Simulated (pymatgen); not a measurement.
# X-ray and neutron powder patterns of KNa₂

KNa₂, hexagonal, space group P6₃/mmc (No. 194), a = 7.490 Å and c = 12.290 Å. Both patterns were computed from this one structure by kinematic theory, for Cu Kα radiation (1.5418 Å) and neutrons of 1.1545 Å (nuclear scattering alone). The axis Q = 4π sin θ/λ doesn’t depend on the wavelength, so lines of the same planes stand at the same place.

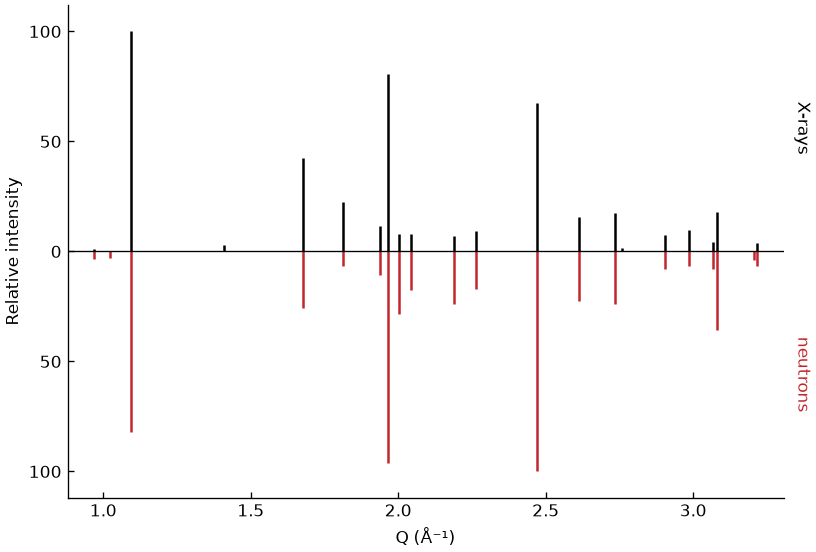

In the range that both cover, (101) (d = 5.737 Å) is the strongest line with X-rays and (203) (d = 2.543 Å) with neutrons. (203) goes from 68 % with X-rays to 100 % with neutrons. X-rays scatter from electrons, so K with 19 of them outweighs Na with 11, and the atoms' scattering falls off towards high Q. Neutrons scatter from nuclei, without such a fall-off, and with scattering lengths that have nothing to do with the number of electrons: 3.7 fm for K and 3.6 fm for Na. The X-ray pattern was computed with B factors of 1.6 to 2.1 Å², the neutron pattern with B factors of 1.4 to 1.8 Å². Both patterns are scaled to their strongest line in the range shown, and some weak lines are left out.

Wall times of the underlying runs (pymatgen, KNa2), all on 1 thread of Arm Neoverse V2, shared host:

| run | wall time |
| --- | --- |
| X-ray powder pattern | 1.4 s |
| neutron powder pattern | 1.3 s |
